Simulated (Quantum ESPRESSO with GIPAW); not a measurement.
# KCaF₃: ¹⁹F shift tensor and powder pattern

KCaF₃ in the cubic space group Pm3̄m. GIPAW with PBE, as programmed for Quantum ESPRESSO, gave the shielding tensors, after the atoms had been relaxed in the given cell. The plot shows what the F site would give in a powder that doesn't spin, from the shielding tensor alone; couplings to other nuclei are left out, and 5.2 ppm of broadening is added. No reference line is used, so all values count from the isotropic shift.

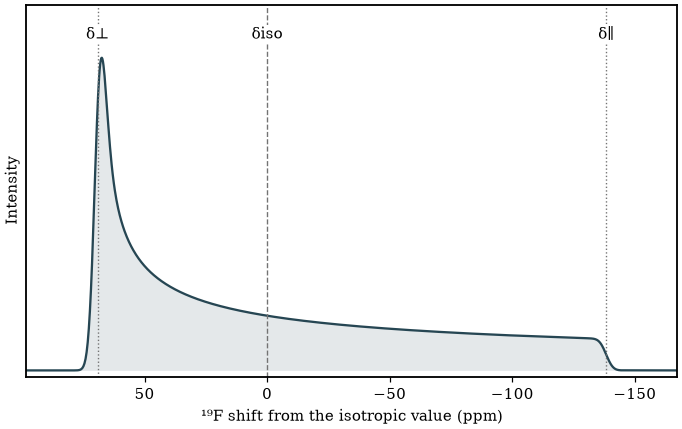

Each F atom has two Ca and four K at 2.24 to 3.17 Å. Two of the three principal shifts coincide, so the pattern has one high edge at δ⊥ = 69.2 ppm, where the field lies across the unique axis, and runs out at δ∥ = −138.3 ppm, where it lies along it. Far more crystallites have the axis across the field than along it, which is why the edge at δ⊥ is the high one. The span is 207.5 ppm and the skew 1.00. Fast spinning at the magic angle would gather all this into one line at zero, the mean of the three. The structure is taken as given: this run doesn't tell whether it is the form that the compound takes at room conditions.

Unless a measurement is named, the values are calculated.

Measured cost of this study's runs, whether or not they are used above (PBE, KCaF3, 5 atoms, k-mesh 4×4×4, cutoff 55 Ry), all on 2 MPI ranks of Arm Neoverse V1, shared host:

| program | run | wall time |
| --- | --- | --- |
| Quantum ESPRESSO's pw.x | SCF | 23 s |
| Quantum ESPRESSO's gipaw.x | NMR shieldings | 2.9 min |

Each time is that of one step. Some steps read the files of earlier runs, which need not all be listed here.

[This study's Quantum ESPRESSO runs used a patched development version (8.0dev).]
